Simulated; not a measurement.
# H_i (antibonding, by N) (0) in a 72-atom cell of AlGaN2 (P3m1)

One charge state (0) of a hydrogen interstitial in AlGaN2 (P3m1), run in a cell of 72 host atoms with 1 H put in.

Program: an electronic-structure code. Level of theory: plane-wave PAW DFT, PBEsol; relaxation and single points of a defect supercell. Results are calculated unless marked as measured.

### 1. Set-up

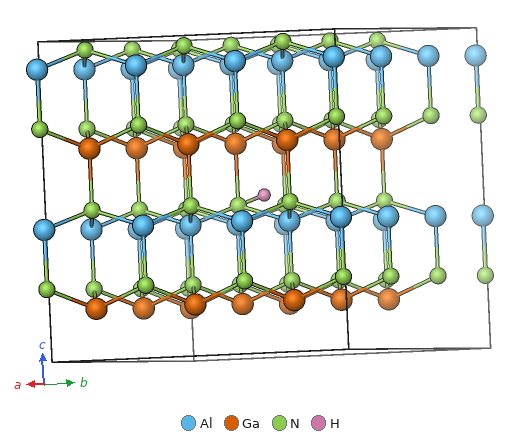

The cell as given, slightly off an axis (aluminium blue, gallium orange, nitrogen green, hydrogen pink). Some periodic images of atoms are drawn too.

The cell holds 73 atoms: 18 Al, 18 Ga, 36 N and 1 H. Its edges and angles: a = 9.440 Å, b = 9.440 Å, c = 10.193 Å, α = 90.0°, β = 90.0°, γ = 120.0°. It derives from AlGaN2 (space group P3m1). Nearest the centre at fractional (0.495, 0.505, 0.586): H73 at 0.00 Å, N39 at 1.03 Å, Al33 at 1.81 Å, Al65 at 1.81 Å, Ga38 at 1.92 Å, N47 at 2.37 Å, N15 at 2.37 Å, Al41 at 2.79 Å.

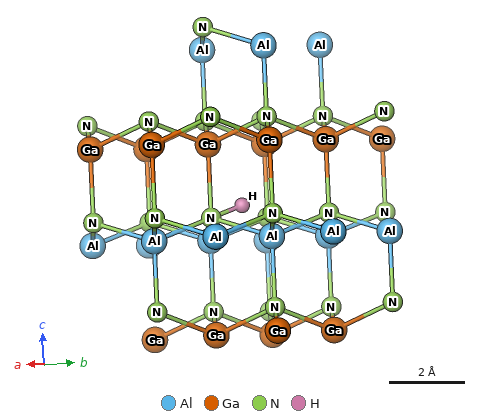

The atoms within 5 Å of the centre.

As a file:

```xyz
73
Lattice="9.4401 0.0000 0.0000 -4.7200 8.1753 0.0000 0.0000 0.0000 10.1926" Properties=species:S:1:pos:R:3 pbc="T T T"
Al    0.0000    0.0000    5.0939
Ga    1.5733    0.9084    2.5339
N     1.5733    0.9084    0.5736
N     0.0000    0.0000    3.1959
Al    0.0000    0.0000   10.1902
Ga    1.5733    0.9084    7.6302
N     1.5733    0.9084    5.6700
N     0.0000    0.0000    8.2923
Al   -1.5733    2.7251    5.0939
Ga    0.0000    3.6335    2.5339
N     0.0000    3.6335    0.5736
N    -1.5733    2.7251    3.1959
Al   -1.5733    2.7251   10.1902
Ga    0.0000    3.6335    7.6302
N     0.0000    3.6335    5.6700
N    -1.5733    2.7251    8.2923
Al   -3.1467    5.4502    5.0939
Ga   -1.5733    6.3586    2.5339
N    -1.5733    6.3586    0.5736
N    -3.1467    5.4502    3.1959
Al   -3.1467    5.4502   10.1902
Ga   -1.5733    6.3586    7.6302
N    -1.5733    6.3586    5.6700
N    -3.1467    5.4502    8.2923
Al    3.1467    0.0000    5.0939
Ga    4.7200    0.9084    2.5339
N     4.7200    0.9084    0.5736
N     3.1467    0.0000    3.1959
Al    3.1467    0.0000   10.1902
Ga    4.7200    0.9084    7.6302
N     4.7200    0.9084    5.6700
N     3.1467    0.0000    8.2923
Al    1.5733    2.7251    5.0939
Ga    3.1467    3.6335    2.5339
N     3.1467    3.6335    0.5736
N     1.5733    2.7251    3.1959
Al    1.5733    2.7251   10.1902
Ga    3.1467    3.6335    7.6302
N     3.1467    3.6335    5.6700
N     1.5733    2.7251    8.2923
Al    0.0000    5.4502    5.0939
Ga    1.5733    6.3586    2.5339
N     1.5733    6.3586    0.5736
N     0.0000    5.4502    3.1959
Al    0.0000    5.4502   10.1902
Ga    1.5733    6.3586    7.6302
N     1.5733    6.3586    5.6700
N     0.0000    5.4502    8.2923
Al    6.2934    0.0000    5.0939
Ga    7.8667    0.9084    2.5339
N     7.8667    0.9084    0.5736
N     6.2934    0.0000    3.1959
Al    6.2934    0.0000   10.1902
Ga    7.8667    0.9084    7.6302
N     7.8667    0.9084    5.6700
N     6.2934    0.0000    8.2923
Al    4.7200    2.7251    5.0939
Ga    6.2934    3.6335    2.5339
N     6.2934    3.6335    0.5736
N     4.7200    2.7251    3.1959
Al    4.7200    2.7251   10.1902
Ga    6.2934    3.6335    7.6302
N     6.2934    3.6335    5.6700
N     4.7200    2.7251    8.2923
Al    3.1467    5.4502    5.0939
Ga    4.7200    6.3586    2.5339
N     4.7200    6.3586    0.5736
N     3.1467    5.4502    3.1959
Al    3.1467    5.4502   10.1902
Ga    4.7200    6.3586    7.6302
N     4.7200    6.3586    5.6700
N     3.1467    5.4502    8.2923
H     2.2957    4.1248    5.9763
```

The host's dielectric constants go in as inputs: (5.11, 5.11, 5.28) for the electrons alone, (9.11, 9.11, 10.27) with the ions, from a response run on this crystal (DFPT, PBEsol) at that run's own cell.

The cell's shortest repeat is 9.4 Å.

Spin is on, and the cell's moment is fixed at 1 μB.

### 2. Relaxing the atoms, PBEsol

Each atom starts 0.05 Å or so off its site in a random direction: a symmetric start keeps its symmetry, and would miss off-centre moves and Jahn–Teller distortions. Forces are taken at one point at (¼, ¼, ¼). The electron count is odd, so at least one spin is unpaired; this run locks the moment at 1 μB.

q0_M1.relax/input.yaml reads:

```yaml
crystal:
  lattice:
    - [3.14668549, 0.0, 0.0]
    - [-1.57334275, 2.72510957, 0.0]
    - [0.0, 0.0, 5.09631801]
  atoms:
    - { symbol: Al, position: [0.0, 0.0, 0.99952902] }
    - { symbol: Ga, position: [0.66666667, 0.33333333, 0.4972043] }
    - { symbol: "N", position: [0.66666667, 0.33333333, 0.11255905] }
    - { symbol: "N", position: [0.0, 0.0, 0.62710764] }
  supercell: [3, 3, 2]
  defects:
    - { interstitial: { symbol: H, position: [0.49546, 0.50454, 0.586336] } }
basis:
  ecutwfc: 420
  xc_grid: 2
hamiltonian:
  xc: pbesol
kpoints:
  mp_grid: { grid: [1, 1, 1], shift: [0.25, 0.25, 0.25] }
magnetization:
  spin_polarized: true
  initial_magnetization: 1
  spin_locking: { lock_magnetization: hard }
scf:
  occupations: { method: fixed }
  max_iter: 100
output:
  forces: true
  charged_corrections: { epsilon: [5.11, 5.11, 5.28], static_epsilon: [9.11, 9.11, 10.27] }
relax:
  f_tol: 0.02
  max_steps: 80
  random_displacement: { amplitude: 0.05, seed: 9630 }
checkpoint:
  write: "../q0_M1.relax.run"
  compress: false
  write_wavefunctions: true
  write_every: 100000
```

Command:

```
$ dft run input.yaml --threads 4 --pin off --max-ram 7536MiB --backend cpu --events-out ev --progress --plain --runs-dir out
```

Numbers of over 12 decimals in the logs are rounded to 6 here.

Output:

```text
[... repeated set-up lines and file paths are left out, and long positions are rounded to six places ...]
Engine: dft, aarch64-unknown-linux-gnu
Pseudopotentials: kind: paw
Pseudopotential: Al, paw, valence charge 3, recommended cutoff 420 eV (normal), Al.paw
Pseudopotential: Ga, paw, valence charge 13, recommended cutoff 420 eV (normal), Ga.paw
Pseudopotential: N, paw, valence charge 5, recommended cutoff 420 eV (normal), N.paw
Pseudopotential: H, paw, valence charge 1, recommended cutoff 420 eV (normal), H.paw
Functional definition: PBEsol
  exchange = pbesol_x
  correlation = pbesol_c
Crystal: 73 atoms, lattice volume = 786.622 Å³
Basis set: ecut = 420 eV, 15335 PW (Γ), exchange–correlation on 128×128×144 points (8 copies of the dense FFT grid, shifted against one another)
Bands: 308, of which v1, the nominal top of the filled ones, is band 235 counted from 1 (234 counted from 0)
Symmetry: 1 space group operations
k-points: 1
Non-local potential: Al, projectors of the file, l = 0: 2, l = 1: 2, l = 2: 1
Non-local potential: Ga, projectors of the file, l = 0: 2, l = 1: 2, l = 2: 3, l = 3: 1
Non-local potential: N, projectors of the file, l = 0: 2, l = 1: 2, l = 2: 1
Non-local potential: H, projectors of the file, l = 0: 2, l = 1: 1
PAW form: soft (Blöchl's): semilocal exchange-correlation on the pseudo side does not see the compensation charge
PAW frozen core: Al, regenerated for the run's functional, and the local potential with it (the file was generated under x = pbe(κ = 0.804, μ = 0.219515), c = pbe(β = 0.066725))
PAW frozen core: Ga, regenerated for the run's functional, and the local potential with it (the file was generated under x = pbe(κ = 0.804, μ = 0.219515), c = pbe(β = 0.066725))
PAW frozen core: N, regenerated for the run's functional, and the local potential with it (the file was generated under x = pbe(κ = 0.804, μ = 0.219515), c = pbe(β = 0.066725))
PAW one-centre angular grid: Al, 110 points (default); XC on 64 Gauss nodes
PAW one-centre angular grid: Ga, 590 points (default); XC on 64 Gauss nodes
PAW one-centre angular grid: N, 110 points (default); XC on 64 Gauss nodes
PAW one-centre angular grid: H, 110 points (default); XC on 64 Gauss nodes
Initial density: superposition of atomic densities (chi_scale 0.1, normalization cell, long waves kept (reshape's long-wave potential 0.14 eV rms))
Starting moments: Σ|m| = 1 μB on 73 of 73 sites
Initial wavefunctions: pseudopotential atomic-orbital guess
Functional: x = pbesol(κ = 0.804, μ = 0.123457), c = pbesol(β = 0.046)
SCF iter   1: F=—  HF=-90561.803491 eV  |F-HF|=—  |Δ(HF+E_count)|=         —  Δρ=5.75e-2 (↑5.66e-2 ↓5.75e-2)  dr2=1.08e2  dr2_m=1.47e-2  M=1.000 μB ∫|m|=1.023 μB  β_m=0.30  ethr=3.10e-3  ⟨swp⟩=5.0  Hψ=1762  notcnv=0  defer=142
preconditioner: auto → Resta (q_TF=auto, 2.503 Å⁻¹)  ε∞=4.0  [insulator: Δε(μ)=0.645 eV  Ē_g=16.502 eV  n_scr=212 (ndim 8)  ℏωp=28.7 eV  f_vac=0.000  ε∞_Penn≈4.0]
spin=Collinear: Resta preconditioning applied to the charge; magnetization (m = ρ↑ − ρ↓) channel mixes plain (no charge-response kernel on spin).
SCF iter   2: F=—  HF=-90538.276632 eV  |F-HF|=—  |Δ(HF+E_count)|=    2.35e1  Δρ=3.18e-2 (↑3.09e-2 ↓3.18e-2)  dr2=3.05e1  dr2_m=9.74e-3  M=1.000 μB ∫|m|=1.023 μB  β_m=0.45  ethr=3.10e-3  ⟨swp⟩=2.0  Hψ=1110  notcnv=0  defer=138
SCF iter   3: F=—  HF=-90529.508570 eV  |F-HF|=—  |Δ(HF+E_count)|=    8.77e0  Δρ=1.18e-2 (↑1.15e-2 ↓1.18e-2)  dr2=2.69e0  dr2_m=5.88e-3  M=1.000 μB ∫|m|=1.044 μB  β_m=0.69  ethr=3.10e-3  ⟨swp⟩=2.5  Hψ=1035  notcnv=0  defer=142
SCF iter   4: F=—  HF=-90528.822828 eV  |F-HF|=—  |Δ(HF+E_count)|=   6.86e-1  Δρ=1.49e-3 (↑1.49e-3 ↓1.40e-3)  dr2=6.06e-2  dr2_m=2.38e-4  M=1.000 μB ∫|m|=1.060 μB  β_m=0.78  ethr=5.73e-4  ⟨swp⟩=2.5  Hψ=906  notcnv=0  defer=143
SCF iter   5: F=—  HF=-90528.835871 eV  |F-HF|=—  |Δ(HF+E_count)|=   1.30e-2  Δρ=1.02e-3 (↑1.02e-3 ↓9.56e-4)  dr2=2.06e-2  dr2_m=2.23e-4  M=1.000 μB ∫|m|=1.060 μB  β_m=0.73  ethr=1.29e-5  ⟨swp⟩=4.0  Hψ=959  notcnv=0  defer=143
SCF iter   6: F=—  HF=-90528.832241 eV  |F-HF|=—  |Δ(HF+E_count)|=   3.63e-3  Δρ=1.87e-4 (↑1.87e-4 ↓1.77e-4)  dr2=8.84e-4  dr2_m=1.32e-5  M=1.000 μB ∫|m|=1.059 μB  β_m=0.72  ethr=4.39e-6  ⟨swp⟩=2.5  Hψ=954  notcnv=0  defer=143
SCF iter   7: F=—  HF=-90528.832879 eV  |F-HF|=—  |Δ(HF+E_count)|=   6.37e-4  Δρ=7.00e-5 (↑6.85e-5 ↓7.00e-5)  dr2=1.39e-4  dr2_m=1.31e-6  M=1.000 μB ∫|m|=1.059 μB  β_m=0.75  ethr=1.88e-7  ⟨swp⟩=2.0  Hψ=1093  notcnv=0  defer=143
SCF iter   8: F=—  HF=-90528.832920 eV  |F-HF|=—  |Δ(HF+E_count)|=   4.17e-5  Δρ=4.39e-5 (↑4.39e-5 ↓4.21e-5)  dr2=5.64e-5  dr2_m=3.33e-7  M=1.000 μB ∫|m|=1.058 μB  β_m=0.75  ethr=2.96e-8  ⟨swp⟩=2.0  Hψ=948  notcnv=0  defer=143
SCF iter   9: F=-90528.832923 eV  HF=-90528.832924 eV  |F-HF|=1.35e-6  |Δ(HF+E_count)|=   4.07e-6  Δρ=1.12e-5 (↑1.12e-5 ↓1.08e-5)  dr2=3.94e-6  dr2_m=3.72e-8  M=1.000 μB ∫|m|=1.058 μB  ethr=2.13e-9  ⟨swp⟩=2.5  Hψ=1790  notcnv=0
SCF 1 converged in 9 iterations: F = -90528.832923 eV  dr2 = 3.94e-6
  greatest PAW one-centre occupation: 0.996 electrons in one spin orbital (limit 2), on the Ga atom at site 37 (counted from 0), in its partial waves of l = 2
relax step   1: F+E_penalty+E_count = -90528.83292299 eV  Δ(F+E_penalty+E_count) = +0.000e0 eV  max|allowed force component| = 2.939e0 eV/Å  Δτ_max = 0.0000 Å  (9 SCF iters, dr2 threshold 1.00e-5 eV, accepted)
[... the SCF cycles and remarks between the steps are left out from here to the last step ...]
relax step   2: F+E_penalty+E_count = -90530.52476978 eV  Δ(F+E_penalty+E_count) = -1.692e0 eV  max|allowed force component| = 1.329e0 eV/Å  Δτ_max = 0.0978 Å  (6 SCF iters, dr2 threshold 1.00e-4 eV, accepted)
relax step   3: F+E_penalty+E_count = -90531.17626678 eV  Δ(F+E_penalty+E_count) = -6.515e-1 eV  max|allowed force component| = 2.093e-1 eV/Å  Δτ_max = 0.1256 Å  (6 SCF iters, dr2 threshold 1.00e-4 eV, accepted)
relax step   4: F+E_penalty+E_count = -90531.20395140 eV  Δ(F+E_penalty+E_count) = -2.768e-2 eV  max|allowed force component| = 2.319e-1 eV/Å  Δτ_max = 0.0911 Å  (8 SCF iters, dr2 threshold 2.74e-6 eV, accepted)
relax step   5: F+E_penalty+E_count = -90531.22281026 eV  Δ(F+E_penalty+E_count) = -1.886e-2 eV  max|allowed force component| = 2.975e-1 eV/Å  Δτ_max = 0.0732 Å  (7 SCF iters, dr2 threshold 3.36e-6 eV, accepted)
relax step   6: F+E_penalty+E_count = -90531.27459997 eV  Δ(F+E_penalty+E_count) = -5.179e-2 eV  max|allowed force component| = 8.115e-1 eV/Å  Δτ_max = 0.1951 Å  (6 SCF iters, dr2 threshold 8.85e-5 eV, accepted)
relax step   7: F+E_penalty+E_count = -90531.28390490 eV  Δ(F+E_penalty+E_count) = -9.305e-3 eV  max|allowed force component| = 1.414e0 eV/Å  Δτ_max = 0.1941 Å  (6 SCF iters, dr2 threshold 1.00e-4 eV, accepted)
relax step   8: F+E_penalty+E_count = -90531.44332339 eV  Δ(F+E_penalty+E_count) = -1.594e-1 eV  max|allowed force component| = 1.292e0 eV/Å  Δτ_max = 0.0850 Å  (5 SCF iters, dr2 threshold 1.00e-4 eV, accepted)
relax step   9: F+E_penalty+E_count = -90531.83085602 eV  Δ(F+E_penalty+E_count) = -3.875e-1 eV  max|allowed force component| = 9.334e-1 eV/Å  Δτ_max = 0.1904 Å  (6 SCF iters, dr2 threshold 1.00e-4 eV, accepted)
relax step  10: F+E_penalty+E_count = -90531.99361917 eV  Δ(F+E_penalty+E_count) = -1.628e-1 eV  max|allowed force component| = 7.620e-1 eV/Å  Δτ_max = 0.1949 Å  (5 SCF iters, dr2 threshold 1.00e-4 eV, accepted)
relax step  11: F+E_penalty+E_count = -90532.16207514 eV  Δ(F+E_penalty+E_count) = -1.685e-1 eV  max|allowed force component| = 4.959e-1 eV/Å  Δτ_max = 0.2000 Å  (6 SCF iters, dr2 threshold 1.00e-4 eV, accepted)
relax step  12: F+E_penalty+E_count = -90532.21981094 eV  Δ(F+E_penalty+E_count) = -5.774e-2 eV  max|allowed force component| = 6.146e-2 eV/Å  Δτ_max = 0.1573 Å  (5 SCF iters, dr2 threshold 1.00e-4 eV, accepted)
relax step  13: F+E_penalty+E_count = -90532.21982443 eV  Δ(F+E_penalty+E_count) = -1.350e-5 eV  max|allowed force component| = 6.215e-2 eV/Å  Δτ_max = 0.0000 Å  (5 SCF iters, accepted)
relax step  14: F+E_penalty+E_count = -90532.22057640 eV  Δ(F+E_penalty+E_count) = -7.520e-4 eV  max|allowed force component| = 3.540e-2 eV/Å  Δτ_max = 0.0118 Å  (6 SCF iters, accepted)
relax step  15: F+E_penalty+E_count = -90532.22083832 eV  Δ(F+E_penalty+E_count) = -2.619e-4 eV  max|allowed force component| = 5.036e-3 eV/Å  Δτ_max = 0.0029 Å  (4 SCF iters, dr2 threshold 4.07e-7 eV, accepted)
iter 1 solved again at ethr=7.74e-11 eV; its pass at ethr=3.10e-3 eV (dr2=3.63e-7 eV) is discarded
SCF iter   1: F=—  HF=-90532.220838 eV  |F-HF|=—  |Δ(HF+E_count)|=         —  Δρ=3.89e-6 (↑3.87e-6 ↓3.89e-6)  dr2=3.63e-7  dr2_m=1.55e-9  M=1.000 μB ∫|m|=1.076 μB  β_m=0.30  ethr=7.74e-11  ⟨swp⟩=1.0  Hψ=1392  notcnv=0  defer=138
SCF iter   2: F=—  HF=-90532.220838 eV  |F-HF|=—  |Δ(HF+E_count)|=   2.90e-8  Δρ=2.71e-6 (↑2.68e-6 ↓2.71e-6)  dr2=1.66e-7  dr2_m=8.60e-10  M=1.000 μB ∫|m|=1.076 μB  β_m=0.57  ethr=7.74e-11  ⟨swp⟩=2.0  Hψ=480  notcnv=0  defer=138
SCF iter   3: F=-90532.220838 eV  HF=-90532.220838 eV  |F-HF|=4.63e-9  |Δ(HF+E_count)|=   6.84e-9  Δρ=7.78e-7 (↑7.78e-7 ↓7.76e-7)  dr2=1.74e-8  dr2_m=8.72e-11  M=1.000 μB ∫|m|=1.076 μB  ethr=2.13e-11  ⟨swp⟩=3.0  Hψ=1485  notcnv=0
SCF 16 converged in 3 iterations: F = -90532.220838 eV  dr2 = 1.74e-8
relax step  16: F+E_penalty+E_count = -90532.22083842 eV  Δ(F+E_penalty+E_count) = -1.028e-7 eV  max|allowed force component| = 5.139e-3 eV/Å  Δτ_max = 0.0000 Å  (3 SCF iters, accepted)
NSCF: frozen V_eff on 1 k-points
the band table was solved once a step of the walk had ended and its energy, with any forces and stress, was formed, with the checks that follow a solve (2702 applications of the Hamiltonian). They found nothing against the state; [...]
SCF converged after 3 iterations
Magnetization: 1.0000 μB (235.0000 up, 234.0000 down)
Absolute magnetization: 1.0790 μB (∫|ρ↑−ρ↓|, with the PAW one-centre terms)
Spin contamination: 0.0021 ħ² per cell (⟨S²⟩ above its minimum at these occupations)
Per-site moments (μB) at R_I (Å): [(-4.598563726244312e-5, 0.782349), (0.000151948, 0.797195), (0.00334457, 0.784996), [... 70 left out ...]
Free energy (F): -90532.220838 eV
Harris-Foulkes:  -90532.220838 eV  (|F-HF|=4.63e-9)
Internal energy: -90532.220838 eV  (E = F + TS)
E sigma→0 (E₀):  -90532.220838 eV
Fermi energy:    9.193577 (↑ 9.193577, ↓ 8.174287) eV
--- Per-component energies (eV) ---
  E_band       = -8.702583
  E_kinetic    = 7308.070069
  E_local      = -46049.917204  (includes V_loc(G=0)·N_el)
  E_nonlocal   = 9563.922251
  E_hartree    = 20906.332201
  E_xc         = -4121.043144
  E_vxc        = -4357.369770  (∫ρ·V_xc dr)
  E_paw        = -47765.904644  (= ΣΔE_a)
  E_vpaw       = -8286.075925  (= ΣTr[D̂ρ^β])
  E_aug_tail   = 0.001485  (compensation charges beyond the density's cutoff)
  E_ewald      = -30390.571514
  E_core_change = 16.889661  (= ΣΔE_core)
  E_smearing   = -0.000000  (= −TS)
  E_closure    = 0.000000  (closes the sum)
  Σ components = -90532.220838   (vs F -90532.220838, Δ=0.00e0)
--- Forces (eV/Å), atoms counted from 1 ---
  atom   1  Al    -0.00039091     0.00015781     0.00052769
  atom   2  Ga     0.00002133    -0.00017904    -0.00036373
  [... 12 atoms left out ...]
  atom  15  N     -0.00034826     0.00157645     0.00081287
  [... 17 atoms left out ...]
  atom  33  Al    -0.00105579    -0.00043762     0.00097461
  [... 4 atoms left out ...]
  atom  38  Ga    -0.00164428     0.00037434     0.00165980
  atom  39  N      0.00326087    -0.00197767    -0.00428180
  atom  40  N      0.00001457     0.00007775    -0.00139846
  atom  41  Al     0.00429993    -0.00258960     0.00046012
  [... 5 atoms left out ...]
  atom  47  N     -0.00167506    -0.00040369     0.00001665
  [... 17 atoms left out ...]
  atom  65  Al     0.00029689     0.00132784     0.00130182
  [... 6 atoms left out ...]
  atom  72  N      0.00020856     0.00023508    -0.00142462
  atom  73  H     -0.00104205     0.00054993    -0.00101005
  max |Σ_I F_I| component: 9.19e-5 eV/Å
--- Band table (eV) ---
  k-point 0 ↑: bands = ["-6.9818", "-6.7372", "-6.7211", "-6.6892", [... 300 left out ...] "17.7287", "17.7597", "17.7690", "17.8165"]
  k-point 0 ↓: bands = ["-6.9640", "-6.7151", "-6.7117", "-6.6761", [... 300 left out ...] "17.7426", "17.7721", "17.7794", "17.8277"]
--- Relaxed structure (16 steps of the walk, 16 accepted, 0 SCFs on fresh bases) ---
  F+E_penalty+E_count = -90532.22083842 eV   max|allowed force component| = 5.139e-3 eV/Å
  atoms:
    - { symbol: Al, position: [0.001065, -0.000344, 0.499143] }
    - { symbol: Ga, position: [0.222867, 0.110466, 0.248132] }
    [... 12 atoms left out ...]
    - { symbol: N, position: [0.221035, 0.442564, 0.553419] }
    [... 17 atoms left out ...]
    - { symbol: Al, position: [0.334183, 0.332307, 0.498255] }
    [... 4 atoms left out ...]
    - { symbol: Ga, position: [0.555630, 0.445076, 0.748517] }
    - { symbol: N, position: [0.558064, 0.442727, 0.553608] }
    - { symbol: N, position: [0.332608, 0.329933, 0.815340] }
    - { symbol: Al, position: [0.334109, 0.666569, 0.498203] }
    [... 5 atoms left out ...]
    - { symbol: N, position: [0.558105, 0.779646, 0.553438] }
    [... 17 atoms left out ...]
    - { symbol: Al, position: [0.668415, 0.666540, 0.498241] }
    [... 6 atoms left out ...]
    - { symbol: N, position: [0.670757, 0.668117, 0.815342] }
    - { symbol: H, position: [0.445254, 0.555452, 0.665011] }
```

Run time: 5 min. Hardware: 4 threads of Arm Neoverse V2, shared host; peak memory 2.9 GiB; 19 min of CPU time.

Step by step:

```tsv
step	energy less that of the first step (eV)	largest force component (eV/Å)
1	0.0000	2.9385
2	-1.6918	1.3288
3	-2.3433	0.2093
4	-2.3710	0.2319
5	-2.3899	0.2975
6	-2.4417	0.8115
7	-2.4510	1.4140
8	-2.6104	1.2924
9	-2.9979	0.9334
10	-3.1607	0.7620
11	-3.3292	0.4959
12	-3.3869	0.0615
13	-3.3869	0.0622
14	-3.3877	0.0354
15	-3.3879	0.0050
16	-3.3879	0.0051
```

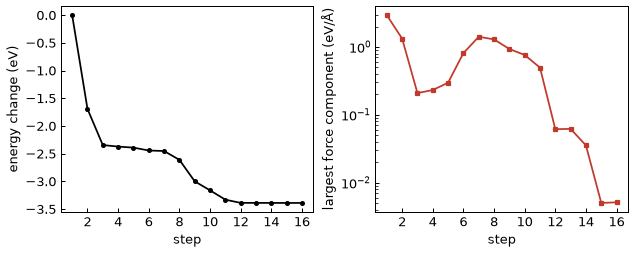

Energy and largest force along the relaxation.

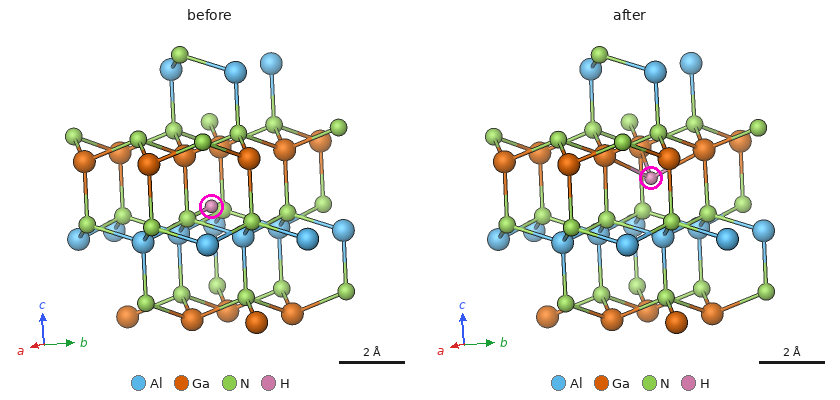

Before and after: the atoms that start within 5 Å of the centre. H73, which moves most, is ringed if it is among them.

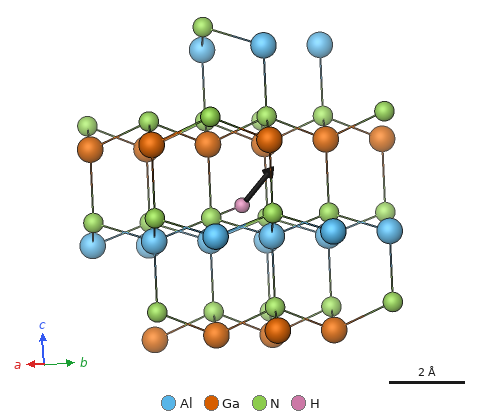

Displacements in the relaxation from the typed sites near the centre, exaggerated, the mean shift taken out; the longest in the cell stands for 1.15 Å.

The atoms that moved most (Å, from the sites as typed, ahead of the random displacement, the mean shift of all atoms taken out):

```tsv
atom	dx	dy	dz	length
H73	-0.716	0.413	0.798	1.149
N39	0.030	-0.017	-0.031	0.047
N15	-0.004	-0.018	-0.033	0.038
N47	0.014	0.012	-0.033	0.038
N40	0.008	-0.031	0.014	0.035
N72	0.030	0.009	0.014	0.035
Al57	0.023	-0.013	-0.020	0.033
Al65	0.016	-0.004	-0.020	0.025
```

The largest force component ends at 0.0051 eV/Å, within the tolerance of 0.02 eV/Å. The energy fell by 3.39 eV, counted from the randomly displaced start.

Neighbours of H73 at the end:

```tsv
atom	distance (Å)
Ga46	1.994
Ga14	1.994
Ga38	1.995
N47	2.157
N15	2.157
N39	2.165
N48	2.394
N72	2.397
N40	2.397
```

(Part 1 of 2 ends here.)

[Logs are printed without paths, hosts, clocks, repeated set-up lines and the standing remarks that a program may print on its own settings, such as how far it seeks lower states.]

[Hosts, paths, dates, database ids (printed as entryN), source tags and the programs' standing remarks are cut or masked in the printed files.]

[A defect's name tells the site on which it was built; relaxed atoms can leave that site.]

[For some hosts the program warned that the k-mesh of the response run may be too coarse for force constants and the static dielectric constant; such warnings are not shown here.]
